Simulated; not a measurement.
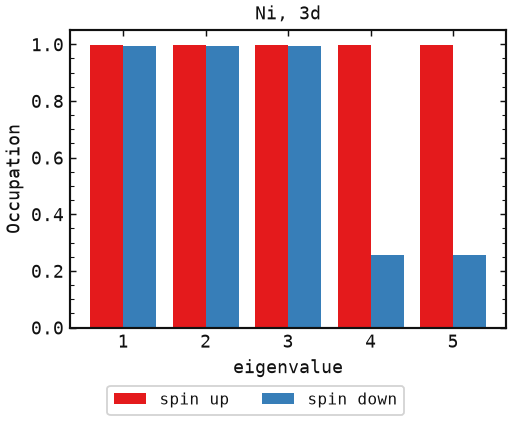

Eigenvalues of the local occupation matrix of the d shell (Löwdin-orthogonalised atomic projectors).

System: NiI2, space group R-3m, 3 atoms in the cell, NiI2 type.

Level of theory: DFT PBE+U, scalar-relativistic, plane waves, PAW, Ueff = 6.2 eV on Ni d, spin-polarised, 8×8×8 k mesh, 420 eV cutoff.

What configuration do these occupations show?

Answer. Counting eigenvalues over 0.6 as filled, Ni has 8 filled d states (d⁸), 5 up and 3 down; the eigenvalues sum to 8.5. The small eigenvalues come from mixing with neighbours' orbitals.

Open shells can settle in several states, and this one need not be the lowest.

Timing: a run of the calculation behind this (3 SCF iterations) took 5.9 s (wall time) on 4 threads of Arm Neoverse V2. Shared host; development build.
